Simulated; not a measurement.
# Collinear magnetic orders of Sr2YIrO6

Aim: find out whether Sr2YIrO6 carries moments, and which collinear order costs least.

Calculated with an electronic-structure code; PBEsol with U = 2 eV on Ir d; plane-wave spin-polarised DFT, collinear, default PAW files, self-consistent single point.

## Step 1: Starting point

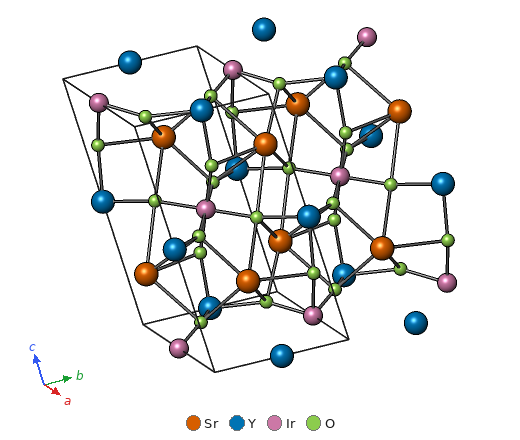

The cell as given, from a free direction (strontium orange, yttrium blue, iridium pink, oxygen green). 1×2×1 cells are drawn. Bonds to atoms that aren't drawn are left out. Some periodic images of atoms are drawn too.

## Step 2: Order 1, typed as ferro ++

The density is converged from the given moments; the state reached depends on that start.

All moments start parallel, the simplest order.

Contents of input.yaml:

```yaml
crystal:
  lattice:
    - [5.824886, 0.0, 0.0]
    - [0.0, 5.87991, 0.0]
    - [-5.76924, 0.0, 8.270439]
  atoms:
    - { symbol: Sr, position: [0.7413, 0.9641, 0.749209] }
    - { symbol: Sr, position: [0.2587, 0.4641, 0.750791] }
    - { symbol: Sr, position: [0.2587, 0.0359, 0.250791] }
    - { symbol: Sr, position: [0.7413, 0.5359, 0.249209] }
    - { symbol: "Y", position: [0.0, 0.5, 0.0] }
    - { symbol: "Y", position: [0.0, 0.0, 0.5] }
    - { symbol: Ir, position: [0.5, 0.0, 0.0], spin: 1.0 }
    - { symbol: Ir, position: [0.5, 0.5, 0.5], spin: 1.0 }
    - { symbol: O, position: [0.807183, 0.518149, 0.734753] }
    - { symbol: O, position: [0.192817, 0.018149, 0.765247] }
    - { symbol: O, position: [0.192817, 0.481851, 0.265247] }
    - { symbol: O, position: [0.807183, 0.981851, 0.234753] }
    - { symbol: O, position: [0.657048, 0.772219, 0.460586] }
    - { symbol: O, position: [0.342952, 0.272219, 0.039414] }
    - { symbol: O, position: [0.342952, 0.227781, 0.539414] }
    - { symbol: O, position: [0.657048, 0.727781, 0.960586] }
    - { symbol: O, position: [0.733891, 0.199585, 0.962542] }
    - { symbol: O, position: [0.266109, 0.699585, 0.537458] }
    - { symbol: O, position: [0.266109, 0.800415, 0.037458] }
    - { symbol: O, position: [0.733891, 0.300415, 0.462542] }
magnetization:
  spin_polarized: true
kpoints:
  mp_grid: { grid: [6, 6, 4] }
hamiltonian:
  xc: pbesol
  hubbard:
    sites: [{ species: Ir, l: d, u_eff: 2.0 }]
    projectors: ortho-atomic
scf:
  occupations: { method: fermi_dirac, width: 0.02 }
checkpoint:
  write: ground.run
  compress: false
  write_wavefunctions: false
  write_every: 100000
```

Run with:

```sh
$ dft run input.yaml --threads 32 --pin off --max-ram 143360MiB --backend cuda --events-out ev --progress --plain --runs-dir out
```

Numbers of over 12 decimals in the logs are rounded to 6 here.

The log of the run:

```text
Engine: dft, aarch64-unknown-linux-gnu
Pseudopotentials: kind: paw
Pseudopotential: Sr, paw, valence charge 10, recommended cutoff 420 eV (normal), Sr.paw
Pseudopotential: Y, paw, valence charge 11, recommended cutoff 420 eV (normal), Y.paw
Pseudopotential: Ir, paw, valence charge 17, recommended cutoff 420 eV (normal), Ir.paw
Pseudopotential: O, paw, valence charge 6, recommended cutoff 420 eV (normal), O.paw
Functional definition: PBEsol
  exchange = pbesol_x
  correlation = pbesol_c
concurrent solve slots: 28 of 32 are kept, ahead of what memory takes: no pass of the eigensolver takes more rounds on 28
[...]
Crystal: 20 atoms, lattice volume = 283.261 Å³
Basis set: ecut = 420 eV, 5507 PW (Γ)
Bands: 105, of which v1, the nominal top of the filled ones, is band 84 counted from 1 (83 counted from 0)
Symmetry: 4 space group operations
Space group: P21/c (ITA 14), of the structure as read, at distance tolerance 6.6e-5 Å
Magnetic group: BNS 14.75 (UNI 82), of the structure as read, at distance tolerance 6.6e-5 Å
k-points: 56 of 144
Non-local potential: Sr, projectors of the file, l = 0: 3, l = 1: 2, l = 2: 2
Non-local potential: Y, projectors of the file, l = 0: 3, l = 1: 2, l = 2: 2, l = 3: 1
Non-local potential: Ir, projectors of the file, l = 0: 3, l = 1: 2, l = 2: 2, l = 3: 1
Non-local potential: O, projectors of the file, l = 0: 2, l = 1: 2, l = 2: 1
PAW form: soft (Blöchl's): semilocal exchange-correlation on the pseudo side does not see the compensation charge
PAW frozen core: Sr, regenerated for the run's functional, and the local potential with it (the file was generated under x = pbe(κ = 0.804, μ = 0.219515), c = pbe(β = 0.066725))
PAW frozen core: Y, regenerated for the run's functional, and the local potential with it (the file was generated under x = pbe(κ = 0.804, μ = 0.219515), c = pbe(β = 0.066725))
PAW frozen core: Ir, regenerated for the run's functional, and the local potential with it (the file was generated under x = pbe(κ = 0.804, μ = 0.219515), c = pbe(β = 0.066725))
PAW frozen core: O, regenerated for the run's functional, and the local potential with it (the file was generated under x = pbe(κ = 0.804, μ = 0.219515), c = pbe(β = 0.066725))
PAW one-centre angular grid: Sr, 110 points (default); XC on 64 Gauss nodes
PAW one-centre angular grid: Y, 590 points (default); XC on 64 Gauss nodes
PAW one-centre angular grid: Ir, 590 points (default); XC on 64 Gauss nodes
[...]
Initial density: superposition of atomic densities (chi_scale 0.1, normalization cell, long waves kept (reshape's long-wave potential 0.01 eV rms))
Starting moments: Σ|m| = 2 μB on 2 of 20 sites
Initial wavefunctions: pseudopotential atomic-orbital guess
[...]
Functional: x = pbesol(κ = 0.804, μ = 0.123457), c = pbesol(β = 0.046)
SCF iter   1: F=—  HF=-51910.619632 eV  |F-HF|=—  |Δ(HF+E_count)|=         —  Δρ=4.88e-2 (↑4.27e-2 ↓4.88e-2)  dr2=4.67e1  dr2_m=5.47e-1  M=3.988 μB ∫|m|=4.046 μB  β_m=1.00  ethr=3.10e-3  ⟨swp⟩=7.8  Hψ=55405  notcnv=0  defer=403
preconditioner: auto → Kerker (q_TF=auto, 2.501 Å⁻¹)  [metal: Δε(μ)=0.021 eV  Ē_g=13.864 eV  σ=0.020 eV  W_gap=0.26  n_scr=66 (ndim 8)  ℏωp=26.1 eV  f_vac=0.000  D(μ)=4.32/eV (n_scr^D=20)]
spin=Collinear: Kerker preconditioning applied to the charge; magnetization (m = ρ↑ − ρ↓) channel mixes plain (no charge-response kernel on spin).
SCF iter   2: F=—  HF=-51906.001628 eV  |F-HF|=—  |Δ(HF+E_count)|=    4.62e0  Δρ=2.81e-2 (↑2.75e-2 ↓2.81e-2)  dr2=2.00e1  dr2_m=8.87e-3  M=4.000 μB ∫|m|=4.154 μB  β_m=1.00  ethr=3.10e-3  ⟨swp⟩=3.1  Hψ=19401  notcnv=0  defer=1420
[...]
SCF iter   8: F=—  HF=-51901.755563 eV  |F-HF|=—  |Δ(HF+E_count)|=   1.10e-2  Δρ=1.87e-3 (↑1.87e-3 ↓1.82e-3)  dr2=1.29e-3  dr2_m=8.37e-3  M=4.000 μB ∫|m|=4.110 μB  β_m=0.30  ethr=4.10e-6  ⟨swp⟩=2.0  Hψ=16097  notcnv=0  defer=1659
Mixer restart at iter 8: flushing history
spin-set hold released at iteration 8 (site moments contracting): the magnetisation degrees of freedom join the quasi-Newton model from the next iteration; the mixer history was flushed
SCF iter   9: F=—  HF=-51901.762063 eV  |F-HF|=—  |Δ(HF+E_count)|=   6.50e-3  Δρ=1.60e-3 (↑1.44e-3 ↓1.60e-3)  dr2=1.09e-3  dr2_m=5.64e-3  M=4.000 μB ∫|m|=4.111 μB  β_m=0.62  ethr=7.69e-7  ⟨swp⟩=1.9  Hψ=13439  notcnv=0  defer=1659
[...]
SCF iter  26: F=-51901.774047 eV  HF=-51901.774047 eV  |F-HF|=3.86e-10  |Δ(HF+E_count)|=   1.62e-8  Δρ=1.13e-6 (↑3.04e-7 ↓1.13e-6)  dr2=2.10e-9  dr2_m=7.78e-10  M=4.000 μB ∫|m|=4.112 μB  ethr=1.48e-11  ⟨swp⟩=1.0  Hψ=31762  notcnv=0
SCF 1 converged in 26 iterations: F = -51901.774047 eV  dr2 = 2.10e-9
  greatest PAW one-centre occupation: 1.000 electrons in one spin orbital (limit 2), on the Ir atom at site 7 (counted from 0), in its partial waves of l = 0
concurrent solve slots: 28 of 32 are kept, ahead of what memory takes: no pass of the eigensolver takes more rounds on 28
[...]
Starting moments: Σ|m| = 2 μB on 2 of 20 sites; this step starts from the density that it was given
[...]
SCF iter   1: F=—  HF=-51901.164735 eV  |F-HF|=—  |Δ(HF+E_count)|=         —  Δρ=1.09e-2 (↑1.01e-5 ↓1.09e-2)  dr2=1.25e-1  dr2_m=7.75e-2  M=3.998 μB ∫|m|=4.099 μB  ethr=5.95e-7  ⟨swp⟩=1.0  Hψ=92443  notcnv=0
preconditioner: auto → Kerker (q_TF=auto, 2.501 Å⁻¹)  [metal: Δε(μ)=0.007 eV  Ē_g=14.068 eV  σ=0.020 eV  W_gap=0.09  n_scr=66 (ndim 8)  ℏωp=26.1 eV  f_vac=0.000  D(μ)=5.41/eV (n_scr^D=34)]
spin=Collinear: Kerker preconditioning applied to the charge; magnetization (m = ρ↑ − ρ↓) channel mixes plain (no charge-response kernel on spin).
SCF iter   2: F=—  HF=-51901.767676 eV  |F-HF|=—  |Δ(HF+E_count)|=         —  Δρ=1.88e-3 (↑9.17e-4 ↓1.88e-3)  dr2=1.34e-2  dr2_m=1.07e-3  M=4.000 μB ∫|m|=4.113 μB  ethr=5.95e-7  ⟨swp⟩=1.0  Hψ=46065  notcnv=0
[...]
SCF iter   9: F=-51901.774047 eV  HF=-51901.774047 eV  |F-HF|=3.16e-9  |Δ(HF+E_count)|=  7.28e-12  Δρ=7.25e-7 (↑7.25e-7 ↓6.59e-7)  dr2=3.87e-9  dr2_m=2.41e-10  M=4.000 μB ∫|m|=4.112 μB  ethr=2.31e-12  ⟨swp⟩=1.0  Hψ=40007  notcnv=0
SCF 2 converged in 9 iterations: F = -51901.774047 eV  dr2 = 3.87e-9
an SCF from another whole filling of 2 corrected shells (4 electrons), with the run's symmetry operations kept, reached no lower state that the run goes on to. This is no proof of a minimum. Whole fillings of corrected shells: 1 of 1 tried, 0 with no close
concurrent solve slots: 28 of 32 are kept, ahead of what memory takes: no pass of the eigensolver takes more rounds on 28
[...]
iter 1 solved again at ethr=1.25e-12 eV; its pass at ethr=5.95e-7 eV (dr2=2.10e-9 eV) is discarded
[...]
SCF iter   5: F=-51901.774047 eV  HF=-51901.774047 eV  |F-HF|=5.17e-10  |Δ(HF+E_count)|=   4.50e-9  Δρ=4.21e-7 (↑4.21e-7 ↓2.74e-7)  dr2=6.74e-10  dr2_m=6.95e-11  M=4.000 μB ∫|m|=4.112 μB  ethr=5.95e-11  ⟨swp⟩=1.0  Hψ=25121  notcnv=0
an SCF along what the orbitals of the run's state read of its open shells (or to have them read: on a GPU, or by another smearing), with the run's symmetry operations kept, reached no lower state that the run goes on to. This is no proof of a minimum
[...]
Symmetry: 2 space group operations
k-points: 76 of 144
[...]
iter 1 solved again at ethr=1.25e-12 eV; its pass at ethr=5.95e-7 eV (dr2=2.10e-9 eV) is discarded
SCF iter   1: F=—  HF=-51901.774047 eV  |F-HF|=—  |Δ(HF+E_count)|=         —  Δρ=1.13e-6 (↑3.05e-7 ↓1.13e-6)  dr2=2.10e-9  dr2_m=7.78e-10  M=4.000 μB ∫|m|=4.112 μB  ethr=1.25e-12  ⟨swp⟩=1.0  Hψ=76401  notcnv=0
[...]
SCF iter   2: F=—  HF=-51901.774077 eV  |F-HF|=—  |Δ(HF+E_count)|=   3.05e-5  Δρ=1.57e-4 (↑9.97e-5 ↓1.57e-4)  dr2=2.14e-4  dr2_m=4.70e-6  M=4.000 μB ∫|m|=4.112 μB  ethr=5.95e-7  ⟨swp⟩=1.0  Hψ=42712  notcnv=0
SCF iter   3: F=—  HF=-51901.774048 eV  |F-HF|=—  |Δ(HF+E_count)|=   2.89e-5  Δρ=6.16e-5 (↑6.99e-6 ↓6.16e-5)  dr2=3.89e-5  dr2_m=2.13e-6  M=4.000 μB ∫|m|=4.112 μB  ethr=1.39e-7  ⟨swp⟩=1.0  Hψ=32528  notcnv=0
SCF iter   4: F=—  HF=-51901.774047 eV  |F-HF|=—  |Δ(HF+E_count)|=   1.53e-6  Δρ=7.55e-6 (↑3.23e-6 ↓7.55e-6)  dr2=6.36e-7  dr2_m=2.92e-8  M=4.000 μB ∫|m|=4.112 μB  ethr=2.58e-8  ⟨swp⟩=1.0  Hψ=32528  notcnv=0
SCF iter   5: F=—  HF=-51901.774047 eV  |F-HF|=—  |Δ(HF+E_count)|=   5.97e-8  Δρ=2.28e-6 (↑3.38e-7 ↓2.28e-6)  dr2=5.78e-8  dr2_m=3.02e-9  M=4.000 μB ∫|m|=4.112 μB  ethr=5.95e-11  ⟨swp⟩=1.0  Hψ=32528  notcnv=0
SCF iter   6: F=-51901.774047 eV  HF=-51901.774047 eV  |F-HF|=1.60e-10  |Δ(HF+E_count)|=   2.45e-9  Δρ=1.49e-7 (↑1.08e-7 ↓1.49e-7)  dr2=1.77e-10  dr2_m=5.73e-12  M=4.000 μB ∫|m|=4.112 μB  ethr=3.79e-11  ⟨swp⟩=1.0  Hψ=32528  notcnv=0
an SCF along what the orbitals of the run's state read of its open shells (or to have them read: on a GPU, or by another smearing), with 2 of the crystal's symmetry operations given up (76 k-points in place of 56), reached no lower state that the run goes on to. This is no proof of a minimum
SCF converged after 26 iterations
Magnetization: 4.0000 μB (86.0000 up, 82.0000 down)
Absolute magnetization: 4.1160 μB (∫|ρ↑−ρ↓|, with the PAW one-centre terms)
Spin contamination: 0.0087 ħ² per cell (⟨S²⟩ above its minimum at these occupations)
Per-site moments (μB) at R_I (Å): [(0.00584504, 1.056317), (0.00584504, 1.056317), (0.00584504, 1.056317), (0.00584504, 1.056317), (-0.0032778, 0.921410), (-0.0032778, 0.921410), (0.810445, 0.821363), (0.810445, 0.821363), (0.120383, 0.821905), (0.120383, 0.821905), (0.120383, 0.821905), (0.120383, 0.821905), (0.121108, 0.822192), (0.121108, 0.822192), (0.121108, 0.822192), (0.121108 [...]
Free energy (F): -51901.774047 eV
Harris-Foulkes:  -51901.774047 eV  (|F-HF|=3.86e-10)
Internal energy: -51901.766283 eV  (E = F + TS)
E sigma→0 (E₀):  -51901.770165 eV
Entropy (-TS):   -0.007764 eV (-0.388 meV/atom)
Fermi energy:    10.003467 eV
--- Per-component energies (eV) ---
  E_band       = -1038.888236
  E_kinetic    = 4918.010375
  E_local      = -11680.333663  (includes V_loc(G=0)·N_el)
  E_nonlocal   = 1645.410873
  E_hartree    = 4007.376345
  E_xc         = -2437.382058
  E_vxc        = -2763.878426  (∫ρ·V_xc dr)
  E_hubbard    = 3.347053  (on-site DFT+U / exact-exchange correction)
  E_vhub       = -7.036042  (the Hubbard potential's part of the band-sum identity)
  E_paw        = -36124.922957  (= ΣΔE_a)
  E_vpaw       = -1165.843905  (= ΣTr[D̂ρ^β])
  E_aug_tail   = 0.029270  (compensation charges beyond the density's cutoff)
  E_ewald      = -12235.090481
  E_core_change = 1.788960  (= ΣΔE_core)
  E_smearing   = -0.007764  (= −TS)
  E_closure    = -0.000000  (closes the sum)
  Σ components = -51901.774047   (vs F -51901.774047, Δ=0.00e0)
Occupation matrices written to <dir>
```

It took 44 s on 1 × NVIDIA GB200 with 32 threads of Arm Neoverse V2, shared host; peak memory 5.6 GiB; 8.8 min of CPU time.

Site moment by atom:

| atom | site moment (μB) |
| --- | --- |
| Sr1 | 0.006 |
| Sr2 | 0.006 |
| Sr3 | 0.006 |
| Sr4 | 0.006 |
| Y5 | -0.003 |
| Y6 | -0.003 |
| Ir7 | 0.810 |
| Ir8 | 0.810 |
| O9 | 0.120 |
| O10 | 0.120 |
| O11 | 0.120 |
| O12 | 0.120 |
| O13 | 0.121 |
| O14 | 0.121 |
| O15 | 0.121 |
| O16 | 0.121 |
| O17 | 0.127 |
| O18 | 0.127 |
| O19 | 0.127 |
| O20 | 0.127 |

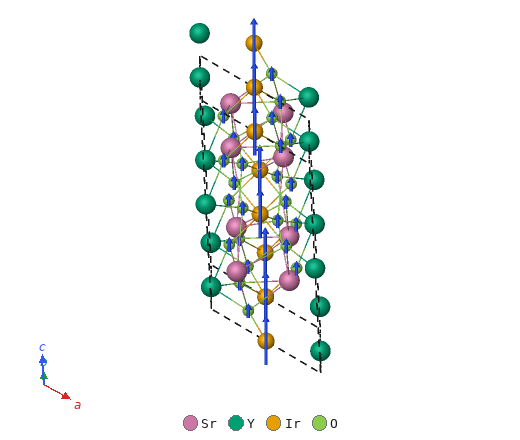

Site moment as arrows, the longest 0.810 μB. Up and down stand for the sign. Arrows give size and sign along the axis of quantisation, drawn up and down the page. Each arrow also spans its atom, so small moments look longer than they are. Bonds to atoms that aren't drawn are left out. 1×2×1 cells are drawn. Some periodic images of atoms are drawn too.

The run ends ferromagnetic, with moments up to 0.810 μB.

[end of part 1 of 3]

[Logs and program files are shortened in this print: banners, set-up blocks, solver, clock and traceback lines can be left out without a mark of their own.]

[Logs are printed without paths, hosts, clocks, repeated set-up lines and the standing remarks that a program may print on its own settings, such as how far it seeks lower states.]

[Hosts, paths, dates, database ids (printed as entryN), source tags and the programs' standing remarks are cut or masked in the printed files.]

[Where a cell is said to come from a database of computed structures, the database is the Materials Project.]
